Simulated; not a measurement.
# LiF: single-point calculation

The run: single-point calculation of LiF (Fm-3m, 2 atoms in the cell). Method and program: DFT, PBEsol, plane waves, PAW, no spin polarisation.

The structure derives from an entry of the Crystallography Open Database. The geometry comes from this level: r2SCAN. It belongs to a series of runs on one base structure; here: accuracy = high. Figures and captions count atoms from 1; the log counts them from 0 in places.

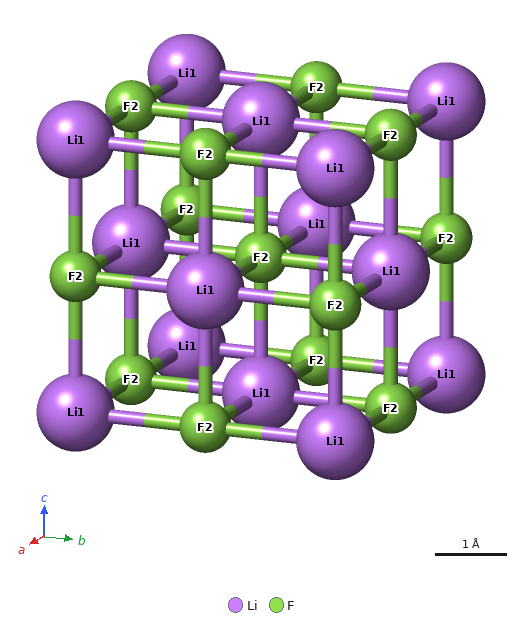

Figure 1. The structure as given in the input (ball-and-stick view of the cell 4 times as large as that of the calculation, set on its symmetry axes, seen slightly off an axis; atoms are numbered from 1 in the order of the input). An atom can appear more than once, as a periodic image. Near neighbours in the periodic cell (some may lie outside the picture): Li has 6 F at 1.99 Å; F has 6 Li at 1.99 Å.

Input:
```yaml
crystal:
  lattice:
    - [0.0, 1.9948691814, 1.9948691814]
    - [1.9948691814, 0.0, 1.9948691814]
    - [1.9948691814, 1.9948691814, 0.0]
  atoms:
    - { symbol: Li, position: [0.0, 0.0, 0.0] }
    - { symbol: F, position: [0.5, 0.5, 0.5] }
kpoints:
  mp_grid: { grid: [8, 8, 8] }
hamiltonian:
  xc: pbesol
scf:
  occupations: { method: fixed }
  n_extra_bands: 4
output:
  forces: true
  stress: true
  eigenvalues: true
accuracy: high
```

Hardware: 4 threads of Arm Neoverse N1, 112 GiB of memory available, shared host.

Command:
```bash
dft run input.yaml --threads 4 --pin off --max-ram 3686MiB --backend cpu --events-out ev --progress --plain --runs-dir out
```

Log:
```
scf.n_extra_bands = 4 over 5 filled bands (N_el = 10.0): the run solves 9 bands
Engine: dft, aarch64-unknown-linux-gnu
Pseudopotentials: kind: paw
Pseudopotential: Li, paw, valence charge 3, recommended cutoff 420 eV (normal), Li.paw
Pseudopotential: F, paw, valence charge 7, recommended cutoff 420 eV (normal), F.paw
Functional definition: PBEsol
  exchange = pbesol_x
  correlation = pbesol_c
Crystal: 2 atoms, lattice volume = 15.877 Å³
Basis set: ecut = 420 eV, 331 PW (Γ), exchange–correlation on 48×48×48 points (8 copies of the dense FFT grid, shifted against one another)
Bands: 9, of which v1, the nominal top of the filled ones, is band 5 counted from 1 (4 counted from 0)
Symmetry: 48 space group operations
Space group: Fm-3m (ITA 225), of the structure as read, at distance tolerance 2.5e-5 Å
k-points: 29 of 512
Non-local potential: Li, projectors of the file, l = 0: 3, l = 1: 2, l = 2: 1
Non-local potential: F, projectors of the file, l = 0: 2, l = 1: 2, l = 2: 1
PAW form: soft (Blöchl's): semilocal exchange-correlation on the pseudo side does not see the compensation charge
PAW frozen core: F, regenerated for the run's functional, and the local potential with it (the file was generated under x = pbe(κ = 0.804, μ = 0.2195149727645171), c = pbe(β = 0.06672455060314922))
PAW one-centre angular grid: Li, 110 points (default); XC on 64 Gauss nodes
PAW one-centre angular grid: F, 110 points (default); XC on 64 Gauss nodes
Initial density: superposition of atomic densities (neutral atoms: chi_scale 0, normalization atom), corrected by the library's trained network
Initial wavefunctions: pseudopotential atomic-orbital guess
Functional: x = pbesol(κ = 0.804, μ = 0.12345679012345678), c = pbesol(β = 0.046)
SCF iter   1: F=—  HF=-1006.564223 eV  |F-HF|=—  |Δ(HF+E_count)|=         —  Δρ=1.43e-2  dr2=1.96e-2  ethr=1.77e-3  ⟨swp⟩=3.9  Hψ=1444  notcnv=0  defer=47
preconditioner: auto → none  [insulator: Δε(μ)=9.025 eV  Ē_g=22.682 eV  n_scr=0 (ndim 8)  ℏωp=26.4 eV  f_vac=0.000  ε∞_Penn≈2.4]
SCF iter   2: F=—  HF=-1006.556706 eV  |F-HF|=—  |Δ(HF+E_count)|=   7.52e-3  Δρ=4.52e-3  dr2=1.42e-3  ethr=1.96e-4  ⟨swp⟩=2.8  Hψ=662  notcnv=0  defer=53
SCF iter   3: F=—  HF=-1006.556154 eV  |F-HF|=—  |Δ(HF+E_count)|=   5.52e-4  Δρ=8.02e-4  dr2=5.80e-5  ethr=1.42e-5  ⟨swp⟩=2.6  Hψ=421  notcnv=0  defer=56
SCF iter   4: F=—  HF=-1006.556117 eV  |F-HF|=—  |Δ(HF+E_count)|=   3.65e-5  Δρ=2.37e-4  dr2=3.18e-6  ethr=5.80e-7  ⟨swp⟩=2.0  Hψ=417  notcnv=0  defer=28
SCF iter   5: F=—  HF=-1006.556117 eV  |F-HF|=—  |Δ(HF+E_count)|=   6.37e-7  Δρ=4.03e-5  dr2=2.03e-7  ethr=3.18e-8  ⟨swp⟩=2.2  Hψ=368  notcnv=0  defer=28
iter 6 met the thresholds in force, and the SCF goes on for the forces or the stress (scf.convergence.dr2_threshold)
SCF iter   6: F=-1006.556117 eV  HF=-1006.556117 eV  |F-HF|=3.07e-9  |Δ(HF+E_count)|=   3.19e-8  Δρ=6.38e-6  dr2=5.14e-9  ethr=1.00e-9  ⟨swp⟩=5.1  Hψ=1168  notcnv=0
SCF iter   7: F=—  HF=-1006.556117 eV  |F-HF|=—  |Δ(HF+E_count)|=  7.08e-10  Δρ=7.55e-7  dr2=6.89e-11  ethr=5.14e-11  ⟨swp⟩=2.4  Hψ=365  notcnv=0
SCF iter   8: F=-1006.556117 eV  HF=-1006.556117 eV  |F-HF|=1.14e-13  |Δ(HF+E_count)|=  1.30e-11  Δρ=5.08e-8  dr2=2.99e-13  ethr=1.00e-12  ⟨swp⟩=4.7  Hψ=814  notcnv=0
SCF 1 converged in 8 iterations: F = -1006.556117 eV  dr2 = 2.99e-13
  greatest PAW one-centre occupation: 1.000 electrons in one spin orbital (limit 2), on the Li atom at site 0 (counted from 0), in its partial waves of l = 0
SCF converged after 8 iterations
Free energy (F): -1006.556117 eV
Harris-Foulkes:  -1006.556117 eV  (|F-HF|=1.14e-13)
Internal energy: -1006.556117 eV  (E = F + TS)
E sigma→0 (E₀):  -1006.556117 eV
Fermi energy:    1.136374 eV
--- Per-component energies (eV) ---
  E_band       = -115.087235
  E_kinetic    = 230.160404
  E_local      = -630.912595  (includes V_loc(G=0)·N_el)
  E_nonlocal   = 40.867366
  E_hartree    = 219.663056
  E_xc         = -90.389622
  E_vxc        = -116.710643  (∫ρ·V_xc dr)
  E_paw        = -213.516730  (= ΣΔE_a)
  E_vpaw       = -77.820022  (= ΣTr[D̂ρ^β])
  E_aug_tail   = 0.002128  (compensation charges beyond the density's cutoff)
  E_ewald      = -562.472566
  E_core_change = 0.042443  (= ΣΔE_core)
  E_smearing   = -0.000000  (= −TS)
  E_closure    = 0.000000  (closes the sum)
  Σ components = -1006.556117   (vs F -1006.556117, Δ=0.00e0)
--- Forces (eV/Å), atoms counted from 1 ---
  atom   1  Li    -0.00000000     0.00000000     0.00000000
  atom   2  F      0.00000000    -0.00000000     0.00000000
  max |Σ_I F_I| component: 3.02e-29 eV/Å
--- Stress (GPa, compression-positive) ---
        1.002053      -0.000000      -0.000000
        0.000000       1.002053       0.000000
        0.000000      -0.000000       1.002053
  P = ⅓ Tr σ = 1.0021 GPa (10.021 kbar)
--- Band table (eV; the first three rows and the last of 29) ---
  k-point 0: bands = ["-39.0114", "-18.8012", "1.1364", "1.1364", "1.1364", "10.3091", "25.3770", "25.3770", "25.3770"]
  k-point 1: bands = ["-39.0009", "-18.7385", "0.6801", "1.0998", "1.0998", "10.7484", "21.7842", "23.6429", "23.6429"]
  k-point 2: bands = ["-38.9756", "-18.5814", "-0.3001", "1.0134", "1.0134", "11.5444", "19.1266", "21.8223", "21.8223"]
  k-point 28: bands = ["-38.9202", "-18.0794", "-1.0671", "-1.0671", "0.3032", "16.2244", "16.2244", "18.7150", "20.6410"]
```

Summary:

```csv
quantity,value
outcome,converged
space group (tolerance 0.01 Å),Fm-3m (225)
electrons treated,10
free energy,−1006.5561 eV
Fermi energy,1.136 eV
gap on the k-point mesh,9.17 eV
pressure,1.00 GPa
largest force (length of the vector),under 0.001 eV/Å
peak memory,0.25 GiB
```

Remarks:

Settings chosen away from the usual ones: accuracy = high.

The run behind this (2 atoms in its input) took 0.48 s on 4 threads of Arm Neoverse N1. The machine was shared, so the time is rough. The program was a development build.
